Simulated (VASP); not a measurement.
# LaCo3CuNi: convergence with the SCF solver and SCF threshold, part 2 of 5

A convergence test on LaCo3CuNi: the SCF solver and SCF threshold. The series runs use PBE, on a cell relaxed with PBE. The cell is invented: it takes the structure of a Materials Project entry for LaCuNi4 (space group 187 there), with some of its atoms replaced by other elements, volume scaled by an estimate. It may not be a known or stable phase.

VASP 6.6.1; PBE, spin-polarised from a ferromagnetic start; plane waves and PAW (La, Cu, Ni, Co); invented cell.

Still holding for the runs below: The magnetic state follows from one typed start and may not be the lowest. The k-mesh is coarse for a metal.

So far: The structure; Relaxation of the start cell.

**2. Relaxation of the start cell (continued)**

Spin moment in the PAW sphere by atom:

```
atom  spin moment in the PAW sphere (μB)
 La1                               -0.19
 Cu2                               -0.01
 Ni3                                0.27
 Co4                                1.38
 Co5                                1.38
 Co6                                1.38
```

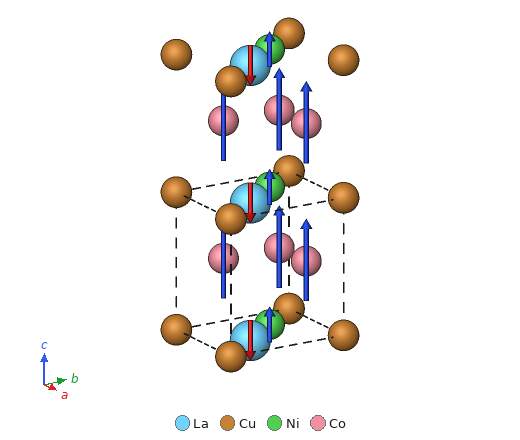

Spin moment in the PAW sphere as arrows, the longest 1.38 μB. Up and down stand for the sign. Arrows give size and sign along the axis of quantisation, drawn up and down the page. Each arrow also spans its atom, so small moments look longer than they are. The two directions have two colours. 1×1×2 cells are drawn. Some periodic images of atoms are drawn too.

It ends with a largest force of 0.004 eV/Å and a pressure of 0.06 GPa.

**3. Second relaxation**

The basis stayed that of the start cell while the cell moved. A rerun from the cell reached resets it; the error of the finite cutoff stays.

Input file INCAR:

```
SYSTEM = LaCo3CuNi
PREC = Accurate
ENCUT = 400
EDIFF = 1E-06
NELM = 100
ISMEAR = -1
SIGMA = 0.05
LREAL = .FALSE.
ALGO = Normal
GGA = PE
ISPIN = 2
MAGMOM = 0 0.6 1 2 2 2
LMAXMIX = 6
LORBIT = 11
LWAVE = .FALSE.
LCHARG = .FALSE.
KPAR = 2
IBRION = 2
NSW = 60
ISIF = 3
EDIFFG = -0.01
```

Input file POSCAR:

```
LaCo3CuNi
1.0
    4.9842140932     -0.0000000023      0.0000000000
   -2.4921065505      4.3164554147      0.0000000000
    0.0000000000      0.0000000000      4.0789452858
La Cu Ni Co
1 1 1 3
Direct
    0.6666666700      0.3333333300      0.0000000000
    0.0000000000      0.0000000000      0.0000000000
    0.3333333300      0.6666666700      0.0000000000
    0.6636453550      0.8318226725      0.5000000000
    0.1681773275      0.8318226725      0.5000000000
    0.1681773275      0.3363546450      0.5000000000
```

Input file KPOINTS:

```
Automatic mesh
0
Gamma
5 5 5
0 0 0
```

Potentials, in the order of the species: La, Cu, Ni and Co (PBE family, release 64).

Run with:

```
> mpirun -np 2 vasp_std
```

What it wrote:

```text
[... set-up lines as in an earlier step ...]
 entering main loop
       N       E                     dE             d eps       ncg     rms          rms(c)
DAV:   1     0.434333016094E+03    0.43433E+03   -0.20062E+04  2412   0.196E+03
DAV:   2     0.239915051662E+02   -0.41034E+03   -0.38854E+03  2572   0.368E+02
DAV:   3    -0.345268114357E+02   -0.58518E+02   -0.53027E+02  2569   0.166E+02
DAV:   4    -0.446060557587E+02   -0.10079E+02   -0.94708E+01  4614   0.548E+01
DAV:   5    -0.452081631509E+02   -0.60211E+00   -0.58546E+00  3904   0.157E+01    0.318E+01
DAV:   6    -0.637402330087E+02   -0.18532E+02   -0.46037E+02  4296   0.301E+02    0.597E+01
DAV:   7    -0.425155846267E+02    0.21225E+02   -0.18768E+02  3507   0.202E+02    0.255E+01
DAV:   8    -0.366855378120E+02    0.58300E+01   -0.36689E+01  3536   0.850E+01    0.748E+00
DAV:   9    -0.362083036454E+02    0.47723E+00   -0.73675E+00  3444   0.302E+01    0.516E+00
DAV:  10    -0.359068422209E+02    0.30146E+00   -0.25822E+00  4089   0.250E+01    0.424E+00
DAV:  11    -0.357456967630E+02    0.16115E+00   -0.29915E+00  4158   0.219E+01    0.204E+00
DAV:  12    -0.357113517474E+02    0.34345E-01   -0.59078E-01  4171   0.807E+00    0.957E-01
DAV:  13    -0.357025694255E+02    0.87823E-02   -0.80704E-02  4272   0.281E+00    0.549E-01
DAV:  14    -0.357017752851E+02    0.79414E-03   -0.12916E-02  3513   0.205E+00    0.336E-01
DAV:  15    -0.357013683968E+02    0.40689E-03   -0.49786E-03  3640   0.119E+00    0.164E-01
DAV:  16    -0.357014940014E+02   -0.12560E-03   -0.16574E-03  4047   0.515E-01    0.112E-01
DAV:  17    -0.357015445249E+02   -0.50523E-04   -0.48360E-04  4185   0.305E-01    0.631E-02
DAV:  18    -0.357014958358E+02    0.48689E-04   -0.12863E-04  4151   0.179E-01    0.279E-02
DAV:  19    -0.357014903288E+02    0.55070E-05   -0.33208E-05  4369   0.449E-02    0.176E-02
DAV:  20    -0.357014875137E+02    0.28151E-05   -0.95878E-06  3655   0.265E-02    0.732E-03
DAV:  21    -0.357014869987E+02    0.51504E-06   -0.10340E-06  1873   0.160E-02
   1 F= -.35701487E+02 E0= -.35672526E+02  d E =-.357015E+02  mag=     3.8840
 curvature:   0.00 expect dE= 0.000E+00 dE for cont linesearch  0.000E+00
 trial: gam= 0.00000 g(F)=  0.248E-05 g(S)=  0.116E-04 ort = 0.000E+00 (trialstep = 0.100E+01)
 search vector abs. value=  0.141E-04
 reached required accuracy - stopping structural energy minimisation
```

It took 36 s on 2 MPI ranks of Intel Xeon 6975P-C (Granite Rapids), shared host; peak memory 0.5 GiB.

From OUTCAR (step 3):

```text
  LATTYP: Found a hexagonal cell.
 ALAT       =     4.9842140932
 C/A-ratio  =     0.8183728085

The static configuration has the point symmetry D_3h.

 Found     15 irreducible k-points:

   ENCUT  =  400.0 eV  29.40 Ry    5.42 a.u.   8.13  8.13  6.65*2*pi/ulx,y,z

   NELECT =      59.0000    total number of electrons

 E-fermi :   9.1295

 spin component 1
 k-point     1 :       0.0000    0.0000    0.0000
  band No.  band energies     occupation
    ...
     26       7.9776      1.00000
     27       7.9776      1.00000
     28       8.4416      1.00000
     29       8.4416      1.00000
     30       8.9263      0.98312
     31       9.2766      0.05019
     32      10.2749      0.00000
     33      10.2805      0.00000
     34      10.2805      0.00000
     35      11.0720      0.00000
    ...

 k-point     2 :       0.2000    0.0000    0.0000
  band No.  band energies     occupation
    ...
     27       7.9331      1.00000
     28       8.0193      1.00000
     29       8.4529      1.00000
     30       8.5273      0.99999
     31       8.5476      0.99999
     32      10.2968      0.00000
     33      10.4099      0.00000
     34      10.4862      0.00000
     35      11.4536      0.00000
     36      11.6570      0.00000
    ...

 k-point     3 :       0.4000    0.0000    0.0000
  band No.  band energies     occupation
    ...
     27       7.8194      1.00000
     28       7.9091      1.00000
     29       8.0351      1.00000
     30       8.0409      1.00000
     31       8.4681      1.00000
     32       9.4470      0.00174
     33      10.7443      0.00000
     34      10.8376      0.00000
     35      11.7177      0.00000
     36      11.9070      0.00000
    ...

 k-point     4 :       0.2000    0.2000    0.0000
  band No.  band energies     occupation
    ...
     27       7.8595      1.00000
     28       7.8995      1.00000
     29       8.0298      1.00000
     30       8.3300      1.00000
     31       8.4662      1.00000
     32       9.2799      0.04706
     33      10.6753      0.00000
     34      10.7721      0.00000
     35      11.7594      0.00000
     36      11.9428      0.00000
    ...

  Total        0.0268104      0.0268104      0.0028880      0.0000000      0.0000000      0.0000000
  in kB        0.4894873      0.4894871      0.0527280      0.0000001      0.0000000      0.0000000
  external PRESSURE =       0.3439008 kB  Pullay stress =       0.0000000 kB

  energy-cutoff  :      400.00
  volume of cell :       87.75
      direct lattice vectors                 reciprocal lattice vectors
     4.984214093 -0.000000002  0.000000000     0.200633436  0.115835762  0.000000000
    -2.492106550  4.316455415  0.000000000     0.000000000  0.231671569  0.000000000
     0.000000000  0.000000000  4.078945286     0.000000000  0.000000000  0.245161415

 POSITION                                       TOTAL-FORCE (eV/Angst)
 -----------------------------------------------------------------------------------
      2.49211      1.43882      0.00000        -0.000000      0.000000     -0.000000
      0.00000      0.00000      0.00000        -0.000000      0.000000     -0.000000
      0.00000      2.87764      0.00000        -0.000000     -0.000000     -0.000000
      1.23476      3.59053      2.03947         0.003585      0.002070     -0.000000
     -1.23476      3.59053      2.03947        -0.003585      0.002070     -0.000000
      0.00000      1.45186      2.03947        -0.000000     -0.004140      0.000000
 -----------------------------------------------------------------------------------
    total drift:                               -0.000020      0.000013      0.000000

  FREE ENERGIE OF THE ION-ELECTRON SYSTEM (eV)
  ---------------------------------------------------
  free  energy   TOTEN  =       -35.7014869987 eV

  energy  without entropy=      -35.6435659784  energy(sigma->0) =      -35.67252649

 total charge
# of ion       s       p       d       f       tot
--------------------------------------------------
    1        2.043   5.625   0.826   0.182   8.675
    2        0.530   0.401   9.139   0.000  10.070
    3        0.536   0.424   8.357   0.000   9.317
    4        0.490   0.413   7.254   0.000   8.157
    5        0.490   0.413   7.254   0.000   8.157
    6        0.490   0.413   7.254   0.000   8.157
--------------------------------------------------
tot          4.579   7.690  40.084   0.182  52.534

 magnetization (x)
# of ion       s       p       d       f       tot
--------------------------------------------------
    1       -0.007  -0.017  -0.135  -0.027  -0.186
    2       -0.012  -0.040   0.043   0.000  -0.009
    3       -0.014  -0.046   0.334   0.000   0.273
    4       -0.004  -0.025   1.406   0.000   1.378
    5       -0.004  -0.025   1.406   0.000   1.378
    6       -0.004  -0.025   1.406   0.000   1.378
--------------------------------------------------
tot         -0.045  -0.177   4.461  -0.027   4.213

[... 5 parts as in an earlier step ...]

[... 10 further parts left out ...]
```

CONTCAR:

```
LaCo3CuNi
   1.00000000000000
     4.9842140932000003   -0.0000000023000000    0.0000000000000000
    -2.4921065505000000    4.3164554147000000    0.0000000000000000
     0.0000000000000000    0.0000000000000000    4.0789452857999997
  La              Cu              Ni              Co
     1     1     1     3
Direct
     0.6666666699999979    0.3333333300000021    0.0000000000000000
     0.0000000000000000    0.0000000000000000    0.0000000000000000
     0.3333333300000021    0.6666666699999979    0.0000000000000000
     0.6636453549999999    0.8318226725000031    0.5000000000000000
     0.1681773274999969    0.8318226725000031    0.5000000000000000
     0.1681773274999969    0.3363546450000001    0.5000000000000000
```

Little changed from the start: no atom moved by 0.005 Å and no cell edge by 0.1 %.

Numbers from this step:

```
pressure                                          : 0.03439 GPa
moment of the cell, from the last line of the log : 3.884 μB
SCF cycles over all ionic steps                   : 21
```

It ends with a largest force of 0.004 eV/Å and a pressure of 0.03 GPa. The volume moved by under 0.01 %: the run met its threshold at the first step.

**4. SCF solver: ALGO = Normal**

All solvers should reach one answer; they differ in cycles and robustness.

INCAR, as its differences from that of step 3:

```diff
@@ -17,5 +17,2 @@
 KPAR = 2
-IBRION = 2
-NSW = 60
-ISIF = 3
-EDIFFG = -0.01
+ISIF = 2
```

POSCAR is that of step 3.

KPOINTS is that of step 3.

Run with:

```
> mpirun -np 2 vasp_std
```

What it wrote:

```text
[... set-up lines as in an earlier step ...]
 entering main loop
       N       E                     dE             d eps       ncg     rms          rms(c)
[... 21 cycles as in an earlier step ...]
   1 F= -.35701487E+02 E0= -.35672526E+02  d E =-.579210E-01  mag=     3.8840
```

Run time: 36 s. Hardware: 2 MPI ranks; peak memory 0.49 GiB.

From OUTCAR (step 4):

```text
The static configuration has the point symmetry D_3h.

 Found     15 irreducible k-points:

   NELECT =      59.0000    total number of electrons

 E-fermi :   9.1295

[... 27 parts as in an earlier step ...]
```

Numbers from this step:

```
SCF cycles : 21
```

The series starts at -5.9454 eV an atom and 0.03 GPa, after 21 cycles in 36 s.

**5. SCF solver: ALGO = Fast**

INCAR, as its differences from that of step 4:

```diff
@@ -8,3 +8,3 @@
 LREAL = .FALSE.
-ALGO = Normal
+ALGO = Fast
 GGA = PE
```

POSCAR is that of step 4.

KPOINTS is that of step 4.

Run with:

```
> mpirun -np 2 vasp_std
```

What it wrote:

```text
[... set-up lines as in an earlier step ...]
 entering main loop
       N       E                     dE             d eps       ncg     rms          rms(c)
[... 5 cycles as in an earlier step ...]
RMM:   6    -0.625614326961E+02   -0.17353E+02   -0.34057E+02  3656   0.193E+02    0.491E+01
RMM:   7    -0.369978304360E+02    0.25564E+02   -0.90771E+01  3091   0.956E+01    0.122E+01
RMM:   8    -0.357118541644E+02    0.12860E+01   -0.19257E+01  3485   0.440E+01    0.829E+00
RMM:   9    -0.358659541739E+02   -0.15410E+00   -0.73058E+00  3831   0.167E+01    0.504E+00
[...]
RMM:  33    -0.356988565309E+02   -0.55085E-03   -0.52957E-03  3050   0.552E-02    0.723E-02
RMM:  34    -0.356992757834E+02   -0.41925E-03   -0.40061E-03  3036   0.512E-02    0.761E-02
RMM:  35    -0.356996650922E+02   -0.38931E-03   -0.37937E-03  2950   0.459E-02    0.810E-02
WARNING in EDDRMM: call to ZHEGV failed, returncode =   6  3     18
RMM:  36    -0.356999577956E+02   -0.29270E-03   -0.28496E-03  2886   0.413E-02    0.848E-02
[...]
RMM:  41    -0.357008646727E+02   -0.12130E-03   -0.12100E-03  2570   0.255E-02    0.980E-02
RMM:  42    -0.357009577492E+02   -0.93076E-04   -0.92927E-04  2519   0.235E-02    0.994E-02
[...]
RMM:  54    -0.357013946929E+02   -0.12621E-04   -0.12627E-04  2059   0.148E-02    0.796E-02
RMM:  55    -0.357014061647E+02   -0.11472E-04   -0.11541E-04  2017   0.130E-02    0.782E-02
RMM:  56    -0.357014153708E+02   -0.92061E-05   -0.95899E-05  2005   0.130E-02    0.764E-02
WARNING in EDDRMM: call to ZHEGV failed, returncode =   6  3     13
RMM:  57    -0.357014240627E+02   -0.86919E-05   -0.87668E-05  1976   0.110E-02    0.766E-02
RMM:  58    -0.357014314164E+02   -0.73537E-05   -0.73560E-05  1963   0.987E-03    0.772E-02
RMM:  59    -0.357014382627E+02   -0.68463E-05   -0.67797E-05  1953   0.103E-02    0.769E-02
RMM:  60    -0.357014439763E+02   -0.57137E-05   -0.56929E-05  1958   0.120E-02    0.754E-02
[...]
RMM:  77    -0.357014856543E+02   -0.10660E-05   -0.96933E-06  1841   0.777E-03    0.657E-02
RMM:  78    -0.357014867859E+02   -0.11316E-05   -0.80137E-06  1837   0.808E-03    0.666E-02
RMM:  79    -0.357014875570E+02   -0.77108E-06   -0.75065E-06  1824   0.641E-03
   1 F= -.35701488E+02 E0= -.35672494E+02  d E =-.579873E-01  mag=     3.8953
```

Wall time 2 min (2 MPI ranks); peak memory 0.52 GiB; 3.9 min of CPU time.

From OUTCAR (step 5):

```text
  Total        0.2379196      0.2379196      0.1905729      0.0000000     -0.0000000      0.0000000
  in kB        4.3437922      4.3437910      3.4793640      0.0000005     -0.0000000      0.0000000
  external PRESSURE =       4.0556491 kB  Pullay stress =       0.0000000 kB

 POSITION                                       TOTAL-FORCE (eV/Angst)
 -----------------------------------------------------------------------------------
      2.49211      1.43882      0.00000        -0.000000     -0.000000     -0.000000
      0.00000      0.00000      0.00000        -0.000000     -0.000000     -0.000000
      0.00000      2.87764      0.00000        -0.000000     -0.000000     -0.000000
      1.23476      3.59053      2.03947         0.002424      0.001400     -0.000000
     -1.23476      3.59053      2.03947        -0.002424      0.001400     -0.000000
      0.00000      1.45186      2.03947        -0.000000     -0.002800      0.000000
 -----------------------------------------------------------------------------------
    total drift:                               -0.000020      0.000013      0.000000

  FREE ENERGIE OF THE ION-ELECTRON SYSTEM (eV)
  ---------------------------------------------------
  free  energy   TOTEN  =       -35.7014875570 eV

  energy  without entropy=      -35.6435002970  energy(sigma->0) =      -35.67249393

 magnetization (x)
# of ion       s       p       d       f       tot
--------------------------------------------------
    1       -0.007  -0.017  -0.136  -0.027  -0.187
    2       -0.012  -0.040   0.043   0.000  -0.009
    3       -0.014  -0.046   0.335   0.000   0.275
    4       -0.004  -0.025   1.407   0.000   1.379
    5       -0.004  -0.025   1.407   0.000   1.379
    6       -0.004  -0.025   1.407   0.000   1.379
--------------------------------------------------
tot         -0.045  -0.177   4.465  -0.027   4.216

[... 2 parts as in an earlier step ...]

[... 1 further part left out ...]
[key lines of the parts left out:]
E-fermi :   9.1288
```

Against the first of the series the energy moves by +0.01 meV an atom and the pressure by +0.37 GPa, after 79 cycles in 2 min.

(Continued in part 3 of 5.)

[Lines on the potential files, build, host, timing and source positions are cut from VASP's logs without a mark.]

[Logs are printed without paths, hosts, clocks, repeated set-up lines and the standing remarks that a program may print on its own settings, such as how far it seeks lower states.]

[Hosts, paths, dates, database ids (printed as entryN), source tags and the programs' standing remarks are cut or masked in the printed files.]

[A measured line is paired with the nearest computed mode of its activity, which favours agreement.]

[In band tables of VASP the shares of atoms and orbitals are scaled to a sum of 1 inside the atoms' spheres.]
